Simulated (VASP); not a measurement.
# A VASP study of HfSiO4 (Hafnon) (LDA): structure first, properties next, part 2 of 6

How well does LDA reproduce what experiment finds for HfSiO4 (Hafnon)? The cell is relaxed first, and properties follow on it. The start is a cell from a database of measured crystal structures.

VASP 6.6.1; LDA; plane waves and PAW (Hf_pv, Si, O).

So far, gap on the k-mesh (eV): step 2 (relaxing cell and atoms (LDA)) 5.42. The relaxed cell has a = 6.506, c = 5.919 Å (conventional setting).

## (3) Second relaxation

A relaxation keeps the plane waves of the cell it began with, so it is repeated from the new cell, on a basis made for it.

INCAR

```
SYSTEM = HfSiO4
PREC = Accurate
ENCUT = 520
EDIFF = 1E-06
NELM = 100
ISMEAR = 0
SIGMA = 0.05
LREAL = .FALSE.
ALGO = Normal
GGA = CA
NBANDS = 50
LASPH = .TRUE.
LORBIT = 11
LWAVE = .FALSE.
LCHARG = .FALSE.
KPAR = 8
IBRION = 2
NSW = 60
ISIF = 3
EDIFFG = -0.01
```

POSCAR

```
HfSiO4
1.0
   -3.2529913096      3.2529913096      2.9596192933
    3.2529913096     -3.2529913096      2.9596192933
    3.2529913096      3.2529913096     -2.9596192933
Hf Si O
2 2 8
Direct
    0.7500000000      0.2500000000      0.5000000000
    0.0000000000      0.0000000000      0.0000000000
    0.2500000000      0.7500000000      0.5000000000
    0.5000000000      0.5000000000      0.0000000000
    0.1320285051      0.3175371699      0.8144913352
    0.0675371699      0.7530458347      0.6855086648
    0.5030458347      0.3175371699      0.1855086648
    0.0675371699      0.3820285051      0.3144913352
    0.6179714949      0.9324628301      0.6855086648
    0.6824628301      0.8679714949      0.1855086648
    0.2469541653      0.9324628301      0.3144913352
    0.6824628301      0.4969541653      0.8144913352
```

KPOINTS

```
Automatic mesh
0
Gamma
5 5 5
0 0 0
```

PAW data sets: Hf_pv, Si and O (LDA family, release 64).

Launch:

```
> mpirun -np 8 vasp_std
```

Output:

```text
[banner, memory and clock lines left out]
running    8 mpi-ranks, on    1 nodes
 distrk:  each k-point on    1 cores,    8 groups
 distr:  one band on    1 cores,    1 groups

 POSCAR found type information on POSCAR HfSiO
 POSCAR found :  3 types and      12 ions
 [... a notice as in an earlier step ...]

 LDA part: xc-table for (Slater(with rela. corr.)+CA(PZ))
 , standard interpolation
 POSCAR, INCAR and KPOINTS ok, starting setup
 FFT: planning ... GRIDC
 FFT: planning ... GRID_SOFT
 FFT: planning ... GRID
 WAVECAR not read
 entering main loop
       N       E                     dE             d eps       ncg     rms          rms(c)
DAV:   1     0.444284742082E+03    0.44428E+03   -0.42365E+04  1800   0.149E+03
DAV:   2    -0.107610447922E+03   -0.55190E+03   -0.53419E+03  2176   0.367E+02
DAV:   3    -0.135565535972E+03   -0.27955E+02   -0.27823E+02  2184   0.798E+01
DAV:   4    -0.135902659735E+03   -0.33712E+00   -0.33665E+00  2288   0.962E+00
DAV:   5    -0.135906981001E+03   -0.43213E-02   -0.43196E-02  2240   0.103E+00    0.811E+01
DAV:   6    -0.119480814255E+03    0.16426E+02   -0.66596E+01  2000   0.371E+01    0.656E+01
DAV:   7    -0.119184950600E+03    0.29586E+00   -0.29899E+00  2284   0.829E+00    0.419E+01
DAV:   8    -0.119100882640E+03    0.84068E-01   -0.40080E-01  2166   0.374E+00    0.933E+00
DAV:   9    -0.119066472108E+03    0.34411E-01   -0.12653E-01  2062   0.185E+00    0.267E+00
DAV:  10    -0.119065927492E+03    0.54462E-03   -0.76871E-03  2280   0.460E-01    0.403E-01
DAV:  11    -0.119065814783E+03    0.11271E-03   -0.10136E-03  2160   0.157E-01    0.507E-01
DAV:  12    -0.119065807000E+03    0.77830E-05   -0.10733E-04  2142   0.496E-02    0.205E-01
DAV:  13    -0.119065810084E+03   -0.30837E-05   -0.11528E-05  2312   0.169E-02    0.443E-02
DAV:  14    -0.119065809725E+03    0.35906E-06   -0.78822E-07  1356   0.488E-03
   1 F= -.11906581E+03 E0= -.11906581E+03  d E =-.119066E+03
 curvature:   0.00 expect dE= 0.000E+00 dE for cont linesearch  0.000E+00
 trial: gam= 0.00000 g(F)=  0.209E-04 g(S)=  0.953E-04 ort = 0.000E+00 (trialstep = 0.100E+01)
 search vector abs. value=  0.116E-03
 reached required accuracy - stopping structural energy minimisation
```

The job ended after 30 s (8 MPI ranks of Intel Xeon Platinum 8259CL at 2.50GHz (Skylake/Cascade Lake), shared host; peak memory 2.3 GiB).

OUTCAR, selected parts (step 3):

```text
  LATTYP: Found a body centered tetragonal cell.
 ALAT       =     6.5059826192
 C/A-ratio  =     0.9098146941

 Found     18 irreducible k-points:

   ENCUT  =  520.0 eV  38.22 Ry    6.18 a.u.  10.17 10.17 10.17*2*pi/ulx,y,z

   NELECT =      76.0000    total number of electrons

 E-fermi :   3.5483

 k-point     1 :       0.0000    0.0000    0.0000
  band No.  band energies     occupation
    ...
     34       2.6897      2.00000
     35       2.7409      2.00000
     36       2.7719      2.00000
     37       2.7719      2.00000
     38       3.3200      2.00000
     39       9.1841      0.00000
     40       9.5230      0.00000
     41       9.5243      0.00000
     42       9.6641      0.00000
     43       9.6641      0.00000
    ...

 k-point     2 :       0.2000   -0.0000    0.0000
  band No.  band energies     occupation
    ...
     34       2.4200      2.00000
     35       2.6228      2.00000
     36       2.7498      2.00000
     37       2.9227      2.00000
     38       3.2389      2.00000
     39       9.0975      0.00000
     40       9.3867      0.00000
     41       9.6070      0.00000
     42       9.8661      0.00000
     43      10.1559      0.00000
    ...

  Total        0.1044414      0.1044414      0.0434464      0.0000000      0.0000000      0.0000000
  in kB        1.3357395      1.3357395      0.5556520      0.0000000      0.0000000      0.0000000
  external PRESSURE =       1.0757103 kB  Pullay stress =       0.0000000 kB

 POSITION                                       TOTAL-FORCE (eV/Angst)
 -----------------------------------------------------------------------------------
      0.00000      3.25299      1.47981        -0.000000     -0.000000     -0.000000
      0.00000      0.00000      0.00000        -0.000000     -0.000000      0.000000
      3.25299      0.00000      1.47981        -0.000000     -0.000000     -0.000000
      0.00000      0.00000      2.95962        -0.000000     -0.000000     -0.000000
      3.25299      2.04608     -1.08004        -0.000000     -0.002786     -0.006805
      4.45991     -0.00000      0.39977         0.002786     -0.000000     -0.006805
     -0.00000      1.20692      1.87958        -0.000000      0.002786     -0.006805
      2.04608      0.00000      0.39977        -0.002786      0.000000     -0.006805
      3.25299      1.20692      2.55985        -0.000000      0.002786      0.006805
      1.20692      0.00000      4.03966         0.002786     -0.000000      0.006805
      3.25299     -1.20692      2.55985         0.000000     -0.002786      0.006805
      2.04608      3.25299      1.08004        -0.002786     -0.000000      0.006805
 -----------------------------------------------------------------------------------
    total drift:                                0.000000      0.000000     -0.000000

  FREE ENERGIE OF THE ION-ELECTRON SYSTEM (eV)
  ---------------------------------------------------
  free  energy   TOTEN  =      -119.0658097247 eV

  energy  without entropy=     -119.0658097247  energy(sigma->0) =     -119.06580972

 total charge
# of ion       s       p       d       tot
------------------------------------------
    1        0.307   6.664   1.474   8.446
    2        0.307   6.664   1.474   8.446
    3        0.678   1.046   0.000   1.724
    4        0.678   1.046   0.000   1.724
    5        1.547   3.613   0.000   5.160
    6        1.547   3.613   0.000   5.160
    7        1.547   3.613   0.000   5.160
    8        1.547   3.613   0.000   5.160
    9        1.547   3.613   0.000   5.160
   10        1.547   3.613   0.000   5.160
   11        1.547   3.613   0.000   5.160
   12        1.547   3.613   0.000   5.160
--------------------------------------------------
tot         14.349  44.321   2.948  61.618

[... 7 parts as in an earlier step ...]

[... 6 further parts left out ...]
```

CONTCAR:

```
HfSiO4
   1.00000000000000
    -3.2529913096000000    3.2529913096000000    2.9596192932999998
     3.2529913096000000   -3.2529913096000000    2.9596192932999998
     3.2529913096000000    3.2529913096000000   -2.9596192932999998
  Hf              Si              O
     2     2     8
Direct
     0.7500000000000000    0.2500000000000000    0.5000000000000000
     0.0000000000000000    0.0000000000000000    0.0000000000000000
     0.2500000000000000    0.7500000000000000    0.5000000000000000
     0.5000000000000000    0.5000000000000000    0.0000000000000000
     0.1320285051000027    0.3175371698999996    0.8144913352000032
     0.0675371698999996    0.7530458347000035    0.6855086647999968
     0.5030458347000035    0.3175371698999996    0.1855086647999968
     0.0675371698999996    0.3820285051000027    0.3144913352000032
     0.6179714948999973    0.9324628301000004    0.6855086647999968
     0.6824628301000004    0.8679714948999973    0.1855086647999968
     0.2469541652999965    0.9324628301000004    0.3144913352000032
     0.6824628301000004    0.4969541652999965    0.8144913352000032
```

Little changed from the start: no atom moved by 0.005 Å and no cell edge by 0.1 %.

Numbers from this step:

| Item | Value |
| --- | --- |
| free energy (TOTEN) | -119.0658 eV |
| Fermi energy | 3.548 eV |
| pressure | 0.1076 GPa |
| SCF cycles over all ionic steps | 14 |
| least direct gap on the k-mesh | 5.823 eV |

It ends with a largest force of 0.007 eV/Å and a pressure of 0.11 GPa. The volume moved by under 0.01 %: the run met its threshold at the first step.

## (4) Single point with fields (LDA)

A single point on the relaxed cell gives a clean self-consistent state, with density, ELF and potential written out.

INCAR, as its differences from that of step 3:

```diff
@@ -14,7 +14,5 @@
 LWAVE = .FALSE.
-LCHARG = .FALSE.
-KPAR = 8
-IBRION = 2
-NSW = 60
-ISIF = 3
-EDIFFG = -0.01
+LCHARG = .TRUE.
+ISIF = 2
+LELF = .TRUE.
+LVHAR = .TRUE.
```

POSCAR is that of step 3.

KPOINTS is that of step 3.

Launch:

```
> mpirun -np 8 vasp_std
```

Output:

```text
[banner, memory and clock lines left out]
running    8 mpi-ranks, on    1 nodes
 distrk:  each k-point on    8 cores,    1 groups
 distr:  one band on    1 cores,    8 groups

 POSCAR found type information on POSCAR HfSiO
 POSCAR found :  3 types and      12 ions
 [... a notice as in an earlier step ...]

 LDA part: xc-table for (Slater(with rela. corr.)+CA(PZ))
 , standard interpolation
|                                                                             |
|           W    W    AA    RRRRR   N    N  II  N    N   GGGG   !!!           |
|           W    W   A  A   R    R  NN   N  II  NN   N  G    G  !!!           |
|           W    W  A    A  R    R  N N  N  II  N N  N  G       !!!           |
|           W WW W  AAAAAA  RRRRR   N  N N  II  N  N N  G  GGG   !            |
|           WW  WW  A    A  R   R   N   NN  II  N   NN  G    G                |
|           W    W  A    A  R    R  N    N  II  N    N   GGGG   !!!           |
|                                                                             |
|     The number of bands has been changed from the values supplied in        |
|     The orbitals not found in the WAVECAR file will be initialized with     |
|     random numbers, which is usually adequate. For correlated               |
|     calculations, however, you should redo the groundstate calculation.     |
|     I found NBANDS = 50. Now, NBANDS = 56.                                  |
|                                                                             |

 POSCAR, INCAR and KPOINTS ok, starting setup
 FFT: planning ... GRIDC
 FFT: planning ... GRID_SOFT
 FFT: planning ... GRID
 WAVECAR not read
 entering main loop
       N       E                     dE             d eps       ncg     rms          rms(c)
DAV:   1     0.417140371092E+03    0.41714E+03   -0.41691E+04  2016   0.133E+03
DAV:   2    -0.109603307838E+03   -0.52674E+03   -0.50863E+03  2456   0.340E+02
DAV:   3    -0.135642110486E+03   -0.26039E+02   -0.25900E+02  2480   0.706E+01
DAV:   4    -0.135903726823E+03   -0.26162E+00   -0.26138E+00  2496   0.784E+00
DAV:   5    -0.135907017418E+03   -0.32906E-02   -0.32903E-02  2472   0.817E-01    0.811E+01
DAV:   6    -0.119485254132E+03    0.16422E+02   -0.52771E+01  2216   0.331E+01    0.646E+01
DAV:   7    -0.119188574137E+03    0.29668E+00   -0.27047E+00  2520   0.721E+00    0.418E+01
DAV:   8    -0.119109434383E+03    0.79140E-01   -0.44545E-01  2312   0.359E+00    0.105E+01
DAV:   9    -0.119066570676E+03    0.42864E-01   -0.14272E-01  2336   0.184E+00    0.306E+00
DAV:  10    -0.119065937317E+03    0.63336E-03   -0.75658E-03  2408   0.439E-01    0.449E-01
DAV:  11    -0.119065822071E+03    0.11525E-03   -0.81388E-04  2384   0.140E-01    0.588E-01
DAV:  12    -0.119065807753E+03    0.14318E-04   -0.98341E-05  2464   0.443E-02    0.255E-01
DAV:  13    -0.119065810128E+03   -0.23753E-05   -0.15015E-05  2440   0.187E-02    0.517E-02
DAV:  14    -0.119065809738E+03    0.38979E-06   -0.75473E-07  1496   0.474E-03
   1 F= -.11906581E+03 E0= -.11906581E+03  d E =-.517589E-19
```

It took 37 s on 8 MPI ranks; peak memory 1.1 GiB; 4.1 min of CPU time.

Parts of OUTCAR (step 4):

```text
 Found     18 irreducible k-points:

   k-points           NKPTS =     18   k-points in BZ     NKDIM =     18   number of bands    NBANDS=     56

   NELECT =      76.0000    total number of electrons

 E-fermi :   3.6201

 k-point     2 :       0.2000   -0.0000    0.0000
  band No.  band energies     occupation
    ...
     34       2.4200      2.00000
     35       2.6228      2.00000
     36       2.7498      2.00000
     37       2.9227      2.00000
     38       3.2389      2.00000
     39       9.0975      0.00000
     40       9.3867      0.00000
     41       9.6069      0.00000
     42       9.8660      0.00000
     43      10.1559      0.00000
    ...

 k-point     3 :       0.4000   -0.0000    0.0000
  band No.  band energies     occupation
    ...
     34       2.1997      2.00000
     35       2.4327      2.00000
     36       2.4799      2.00000
     37       3.0349      2.00000
     38       3.1487      2.00000
     39       9.0387      0.00000
     40       9.2511      0.00000
     41       9.8961      0.00000
     42      10.1856      0.00000
     43      10.4944      0.00000
    ...

  Total        0.1049255      0.1049255      0.0441545      0.0000000      0.0000000      0.0000000
  in kB        1.3419299      1.3419299      0.5647078      0.0000000      0.0000000      0.0000000
  external PRESSURE =       1.0828559 kB  Pullay stress =       0.0000000 kB

 POSITION                                       TOTAL-FORCE (eV/Angst)
 -----------------------------------------------------------------------------------
      0.00000      3.25299      1.47981         0.000000     -0.000000     -0.000000
      0.00000      0.00000      0.00000         0.000000     -0.000000     -0.000000
      3.25299      0.00000      1.47981         0.000000     -0.000000     -0.000000
      0.00000      0.00000      2.95962         0.000000     -0.000000     -0.000000
      3.25299      2.04608     -1.08004         0.000000     -0.002759     -0.006765
      4.45991     -0.00000      0.39977         0.002759     -0.000000     -0.006765
     -0.00000      1.20692      1.87958        -0.000000      0.002759     -0.006765
      2.04608      0.00000      0.39977        -0.002759      0.000000     -0.006765
      3.25299      1.20692      2.55985        -0.000000      0.002759      0.006765
      1.20692      0.00000      4.03966         0.002759     -0.000000      0.006765
      3.25299     -1.20692      2.55985         0.000000     -0.002759      0.006765
      2.04608      3.25299      1.08004        -0.002759      0.000000      0.006765
 -----------------------------------------------------------------------------------
    total drift:                                0.000000      0.000000     -0.000000

  FREE ENERGIE OF THE ION-ELECTRON SYSTEM (eV)
  ---------------------------------------------------
  free  energy   TOTEN  =      -119.0658097384 eV

  energy  without entropy=     -119.0658097384  energy(sigma->0) =     -119.06580974

[... 12 parts as in an earlier step ...]

[... 2 further parts left out ...]
```

This step gave:

```
SCF cycles                     : 14
bands                          : 56
Fermi energy                   : 3.620 eV
pressure                       : 0.1083 GPa
least direct gap on the k-mesh : 5.822 eV
```

Valence electrons inside each PAW sphere by angular momentum. Sphere charges, by row:

```tsv
atom	s (e)	p (e)	d (e)	tot (e)
Hf1	0.307	6.664	1.474	8.446
Hf2	0.307	6.664	1.474	8.446
Si3	0.678	1.046	0	1.724
Si4	0.678	1.046	0	1.724
O5	1.547	3.613	0	5.16
O6	1.547	3.613	0	5.16
O7	1.547	3.613	0	5.16
O8	1.547	3.613	0	5.16
O9	1.547	3.613	0	5.16
O10	1.547	3.613	0	5.16
O11	1.547	3.613	0	5.16
O12	1.547	3.613	0	5.16
```

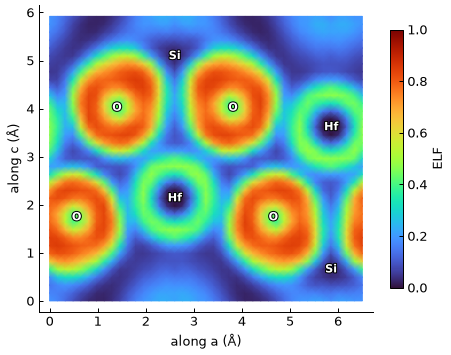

ELF in the ac plane of the conventional cell at fractional y = 0.000, with atoms of Hf and Si and O within 0.2 Å of it. It is the smooth field of the valence electrons, not physical close to the nuclei. The map starts off the cell's origin, so that atoms lie inside it.

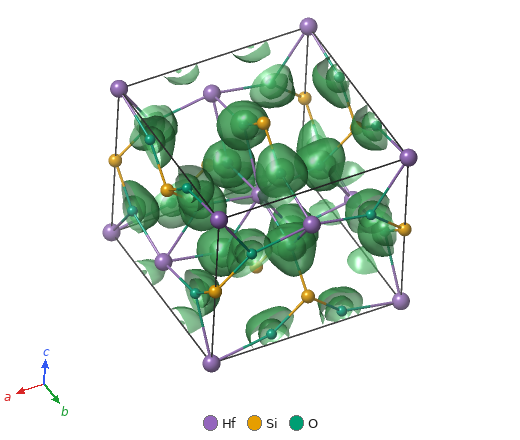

Surface of ELF = 0.77.

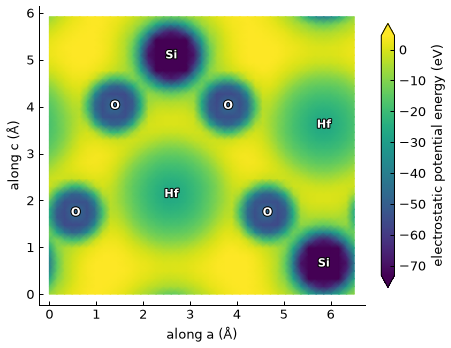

Electrostatic potential energy in the ac plane of the conventional cell at fractional y = 0.000, with atoms of Hf and Si and O within 0.2 Å of it. With pseudopotentials it is smooth inside the atoms' cores, unlike the true potential. The map starts off the cell's origin, so that atoms lie inside it.

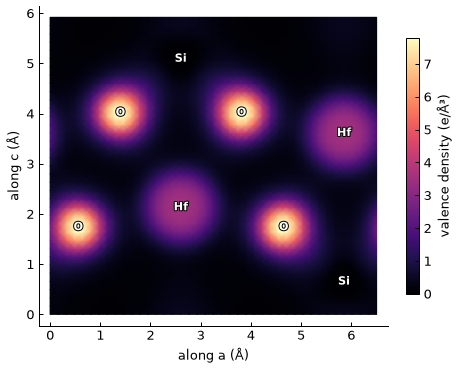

Valence density in the ac plane of the conventional cell at fractional y = 0.000, with atoms of Hf and Si and O within 0.2 Å of it. It is the smooth field of the valence electrons, not physical close to the nuclei. The map starts off the cell's origin, so that atoms lie inside it.

In this run the pressure is 0.11 GPa, small enough to go on.

[end of part 2 of 6]

[Lines on the potential files, build, host, timing and source positions are cut from VASP's logs without a mark.]

[Logs are printed without paths, hosts, clocks, repeated set-up lines and the standing remarks that a program may print on its own settings, such as how far it seeks lower states.]

[Hosts, paths, dates, database ids (printed as entryN), source tags and the programs' standing remarks are cut or masked in the printed files.]

[A measured line is paired with the nearest computed mode of its activity, which favours agreement.]

[In band tables of VASP the shares of atoms and orbitals are scaled to a sum of 1 inside the atoms' spheres.]
